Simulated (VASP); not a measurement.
# Counting the atoms in a cell of CeNiC₂

CeNiC₂, orthorhombic, space group Amm2 (No. 38), a = 3.706 Å, b = 4.478 Å and c = 5.883 Å. Cell and atoms were relaxed with PBEsol with D3(BJ) dispersion in VASP.

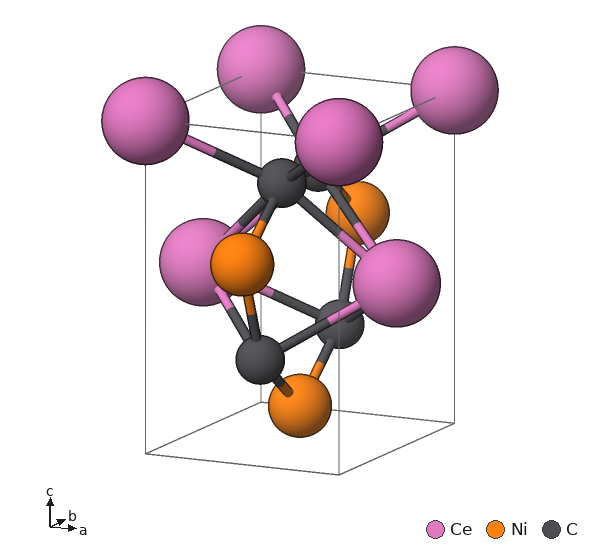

The picture shows more atoms than one cell owns: a corner is shared by eight cells, an edge by four and a face by two. That gives:

| element | place | drawn | share of each | atoms |
| --- | --- | --- | --- | --- |
| Ce | on an edge | 4 | 1/4 | 1 |
| Ce | on a face | 2 | 1/2 | 1 |
| Ni | on a face | 2 | 1/2 | 1 |
| Ni | inside | 1 | 1 | 1 |
| C | inside | 4 | 1 | 4 |

So the cell holds 2 Ce, 2 Ni and 4 C, which is two formula units of CeNiC₂.

Its volume is 97.64 Å³ and the atoms in it weigh 445.66 u, so the density is 445.66 × 1.6605 / 97.64 = 7.58 g/cm³.

Run time: 6.8 min on 8 MPI ranks of Intel Xeon 6975P-C (Granite Rapids), shared host (VASP, cell relaxation, PBEsol+D3(BJ), spin-polarised, CeNiC2, 4 atoms, k-mesh 10×10×10, cutoff 520 eV).
